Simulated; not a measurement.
# Li₂TiMnO₄: contact shifts fall as the crystal warms

Li₂TiMnO₄ in the monoclinic space group P2/m. Its Mn ions each carry a spin of 5/2, and some of their spin density reaches the other nuclei. That density was computed with PBEsol (U = 3.9 eV on Mn), relaxed atoms and all moments parallel, and scaled down to the polarisation that a field gives above the ordering temperature, as S(S + 1)/(T − θ), with θ set to zero, which leaves the size of the shifts rough.

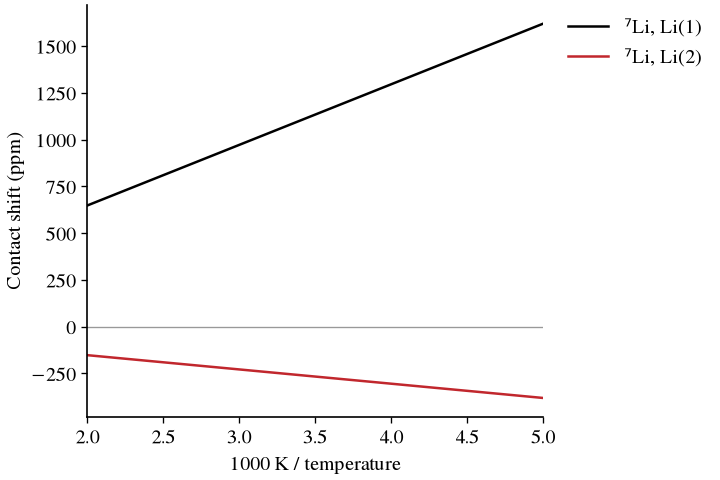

Of the nuclei drawn, Li(1) shifts most, from 1470 ppm at 220 K to 675 ppm at 480 K. Nearest Mn atoms: two at 3.01 Å from Li(1); four at 3.01 Å from Li(2). With θ = 0 the plot gives straight lines through the origin (Curie's law). Where the moments couple, real lines miss it. O and Ti are not drawn. Where the shift is negative, as on Li(2), the spin density at the nucleus points against the moments. A line that moves so with temperature is how one tells a paramagnetic shift from an ordinary chemical shift, which hardly moves. Orbital shifts and those from an anisotropic g aren't included. The structure is taken as given: this run doesn't tell whether it is the form that the compound takes at room conditions.

The run (SCF and fields at the nuclei, PBEsol+U, spin-polarised, Li2TiMnO4, 16 atoms, k-mesh 4×5×5, cutoff 420 eV) took 23 s on 4 threads of AMD EPYC 7R32 (Zen 2), shared host.
